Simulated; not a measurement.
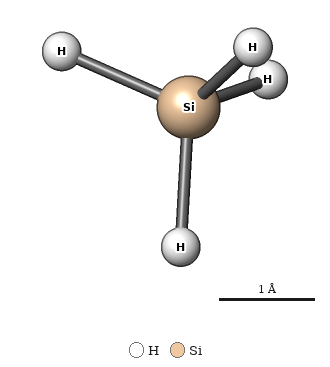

*The structure as given in the input (ball-and-stick view, seen at a tilt).*

Bond lengths as drawn: H–Si 1.48 to 1.51 Å.

**SiH4: geometry relaxation**

System: SiH4.
Method: RKS PBE0-D4/def2-TZVP.

Figures and captions count atoms from 1; the log counts them from 0 in places.

Input file
```yaml
crystal:
  periodic: [false, false, false]
  atoms:
    - {symbol: H, position_ang: [-0.329794, 0.646630, 0.115588]}
    - {symbol: Si, position_ang: [1.117144, 1.051871, 0.016359]}
    - {symbol: H, position_ang: [1.212561, 2.035925, -1.085528]}
    - {symbol: H, position_ang: [1.488516, 1.648088, 1.319370]}
    - {symbol: H, position_ang: [1.921676, -0.157693, -0.271248]}
basis:
  gaussian: {orbitals: def2-TZVP}
hamiltonian: {xc: pbe0, dispersion: d4}
relax: {f_tol: 0.005, max_steps: 200}
```

Launched with:
```bash
dft run in.yaml --threads 8 --pin off --events-out ev --progress --plain --max-ram 19148MiB
```

Output
```
Functional definition: PBE0
  name "PBE0"
  cite "Adamo & Barone, J. Chem. Phys. 110, 6158 (1999) doi:10.1063/1.478522"
  cite "Perdew, Burke & Ernzerhof, Phys. Rev. Lett. 77, 3865 (1996) doi:10.1103/PhysRevLett.77.3865"
  parent pbe
  parameter a = 0.25
  parameter kappa = 0.804
  parameter beta = 0.06672455060314922
  exchange = (1 - a)*pbe_x(kappa = kappa, mu = beta*pi^2/3) + a*exact_x
  correlation = pbe_c(beta = beta)
444 factors; their error is unknown
mean field evaluation 1: about -7938.7719 eV, gradient 8.5e0 eV
mean field evaluation 2: about -7938.9913 eV, gradient 3.9e0 eV
mean field evaluation 4: about -7939.0358 eV, gradient 8.2e-2 eV
mean field evaluation 8: about -7939.0693 eV, gradient 1.3e-3 eV
mean field -7939.06933962 eV, -291.7554169367 hartree, gradient 2.0e-5 eV, S^2 0.000000; 0 other end points of the search recorded, 0 dependent functions left out
the calculation of the forces begins
reference -7939.06936621 eV, -291.7554179138 hartree; 9, 9 occupied and 52, 52 virtual orbitals, 444 factors
relax step   1: F+E_penalty+E_count = -7939.10392861 eV  Δ(F+E_penalty+E_count) = +0.000e0 eV  max|allowed force component| = 7.557e-1 eV/Å  Δτ_max = 0.0000 Å  (18 SCF iters, accepted)
these checks for a lower state are left out or cut short: starts, cluster_reference, orbital_swaps, neighbouring_geometries, increment
444 factors; their error is unknown
mean field evaluation 16: about -7939.0843 eV, gradient 3.3e-5 eV
mean field -7939.08427188 eV, -291.7559656872 hartree, gradient 3.3e-5 eV, S^2 0.000000; 0 other end points of the search recorded, 0 dependent functions left out
the calculation of the forces begins
reference -7939.08429845 eV, -291.7559666636 hartree; 9, 9 occupied and 52, 52 virtual orbitals, 444 factors
relax step   2: F+E_penalty+E_count = -7939.11885588 eV  Δ(F+E_penalty+E_count) = -1.493e-2 eV  max|allowed force component| = 1.230e-1 eV/Å  Δτ_max = 0.0411 Å  (19 SCF iters, accepted)
these checks for a lower state are left out or cut short: starts, cluster_reference, orbital_swaps, neighbouring_geometries, increment
444 factors; their error is unknown
mean field -7939.08489511 eV, -291.7559885902 hartree, gradient 2.9e-5 eV, S^2 0.000000; 0 other end points of the search recorded, 0 dependent functions left out
the calculation of the forces begins
reference -7939.08492167 eV, -291.7559895663 hartree; 9, 9 occupied and 52, 52 virtual orbitals, 444 factors
relax step   3: F+E_penalty+E_count = -7939.11947110 eV  Δ(F+E_penalty+E_count) = -6.152e-4 eV  max|allowed force component| = 6.438e-2 eV/Å  Δτ_max = 0.0159 Å  (20 SCF iters, accepted)
these checks for a lower state are left out or cut short: starts, cluster_reference, orbital_swaps, neighbouring_geometries, increment
444 factors; their error is unknown
mean field -7939.08539488 eV, -291.7560069566 hartree, gradient 8.8e-6 eV, S^2 0.000000; 0 other end points of the search recorded, 0 dependent functions left out
the calculation of the forces begins
reference -7939.08542146 eV, -291.7560079331 hartree; 9, 9 occupied and 52, 52 virtual orbitals, 444 factors
relax step   4: F+E_penalty+E_count = -7939.11997626 eV  Δ(F+E_penalty+E_count) = -5.052e-4 eV  max|allowed force component| = 5.789e-4 eV/Å  Δτ_max = 0.0038 Å  (17 SCF iters, accepted)
444 factors; their error is unknown
mean field evaluation 32: about -7939.0502 eV, gradient 1.1e0 eV
```

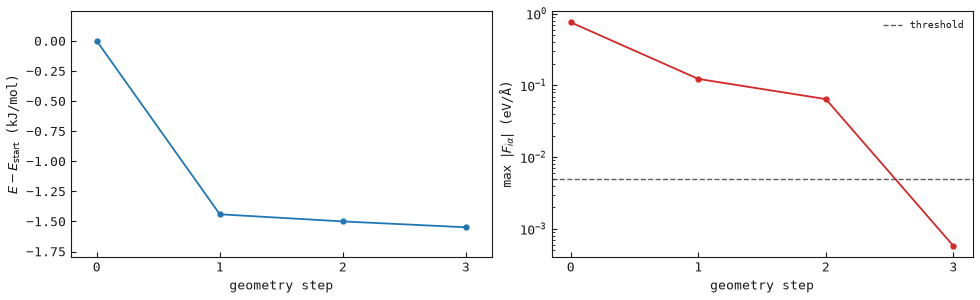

*Progress of the relaxation, step by step (the first geometry is step 0 here and step 1 in the log).*

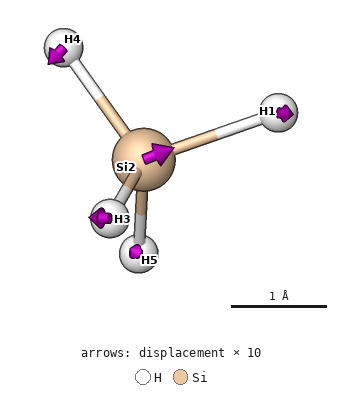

*The starting structure with the displacements as pink arrows, magnified 10 times (ball-and-stick view, seen at an oblique angle). The two geometries are laid on each other by the best rigid fit.*

Over 3 geometry steps the energy falls by 1.55 kJ/mol. The largest force component goes from 0.76 to 0.00058 eV/Å. The atom that moves furthest after the best rigid fit is Si2 (0.036 Å). Largest moves by element: Si 0.036 Å, H 0.026 Å. Distances before and after: H1–Si2 1.506 → 1.485 Å, Si2–H3 1.480 → 1.485 Å. Among the angles that change: H1–Si2–H3 106.8° → 109.5°, H3–Si2–H4 111.8° → 109.5°. (Atoms are counted from 1 in the order of the input.)

```
mean field -7939.08539488 eV, -291.7560069566 hartree, gradient 8.8e-6 eV, S^2 0.000000; 1 other end points of the search recorded, 0 dependent functions left out
the calculation of the forces begins
reference -7939.08542146 eV, -291.7560079331 hartree; 9, 9 occupied and 52, 52 virtual orbitals, 444 factors
Total energy: -7939.12000284 eV, -291.7572787754 hartree
Atom 0 at    -0.340682     0.631357     0.114964 Å, force    -0.000502     0.000181     0.000070 eV/Å
Atom 1 at     1.082015     1.044981     0.018911 Å, force    -0.000041    -0.000097    -0.000020 eV/Å
Atom 2 at     1.236145     2.037779    -1.074235 Å, force    -0.000084     0.000236    -0.000412 eV/Å
Atom 3 at     1.508305     1.653925     1.304148 Å, force     0.000048     0.000102     0.000490 eV/Å
Atom 4 at     1.924320    -0.143221    -0.269246 Å, force     0.000579    -0.000422    -0.000128 eV/Å
Dipole moment:    -0.000005     0.000017     0.000003 e Å
```

Trajectory as extended XYZ (Å, eV, eV/Å), 4 frames, from step=1 to step=4
```
5
Properties=species:S:1:pos:R:3:forces:R:3 step=1 energy=-7939.10393
H    -0.3298    0.6466    0.1156    0.3176   0.0400  -0.0268
Si    1.1171    1.0519    0.0164   -0.7557  -0.1856   0.0504
H     1.2126    2.0359   -1.0855    0.1612   0.0654  -0.0166
H     1.4885    1.6481    1.3194    0.1611   0.0622   0.0026
H     1.9217   -0.1577   -0.2712    0.1158   0.0180  -0.0097
5
Properties=species:S:1:pos:R:3:forces:R:3 step=2 energy=-7939.11886
H    -0.3515    0.6250    0.1154    0.1230   0.0495  -0.0069
Si    1.0768    1.0444    0.0193   -0.0395  -0.0094   0.0023
H     1.2438    2.0381   -1.0713   -0.0387  -0.0040  -0.0076
H     1.5149    1.6553    1.2998   -0.0348  -0.0063   0.0159
H     1.9260   -0.1379   -0.2686   -0.0100  -0.0298  -0.0038
5
Properties=species:S:1:pos:R:3:forces:R:3 step=3 energy=-7939.11947
H    -0.3374    0.6323    0.1147   -0.0644  -0.0183   0.0044
Si    1.0819    1.0450    0.0189    0.0002   0.0000   0.0000
H     1.2359    2.0353   -1.0715    0.0062   0.0461  -0.0511
H     1.5074    1.6524    1.3009    0.0190   0.0282   0.0602
H     1.9223   -0.1401   -0.2685    0.0391  -0.0560  -0.0135
5
Properties=species:S:1:pos:R:3:forces:R:3 step=4 energy=-7939.11998
H    -0.3407    0.6314    0.1150   -0.0005   0.0002   0.0001
Si    1.0820    1.0450    0.0189    0.0000  -0.0001   0.0000
H     1.2361    2.0378   -1.0742   -0.0001   0.0002  -0.0004
H     1.5083    1.6539    1.3041    0.0000   0.0001   0.0005
H     1.9243   -0.1432   -0.2692    0.0006  -0.0004  -0.0001
```

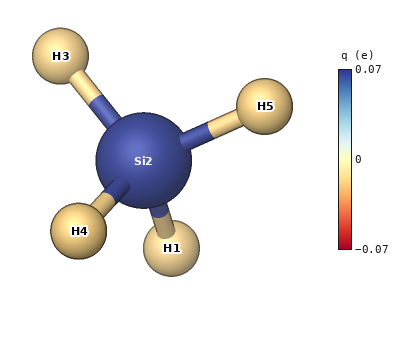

*Mulliken charges, as the colour of each atom (ball-and-stick view, seen at a tilt; atoms are numbered from 1 in the order of the input; Mulliken charges depend strongly on the basis).*

By element: H −0.02 and Si +0.07 e.

Key numbers

- outcome: converged
- total energy: −7939.1200 eV
- mean-field energy: −7939.0854 eV
- dispersion energy: −0.0346 eV
- SCF solution under orbital rotations: stable
- largest force (length of the vector) at the end: 0.001 eV/Å
- dipole moment: 0.00 D
- hardware: 8 threads of Arm Neoverse V2, 23 GiB of memory available, shared host
- wall time: 0.65 s (CPU time 3.2 s)
- peak memory: 0.46 GiB
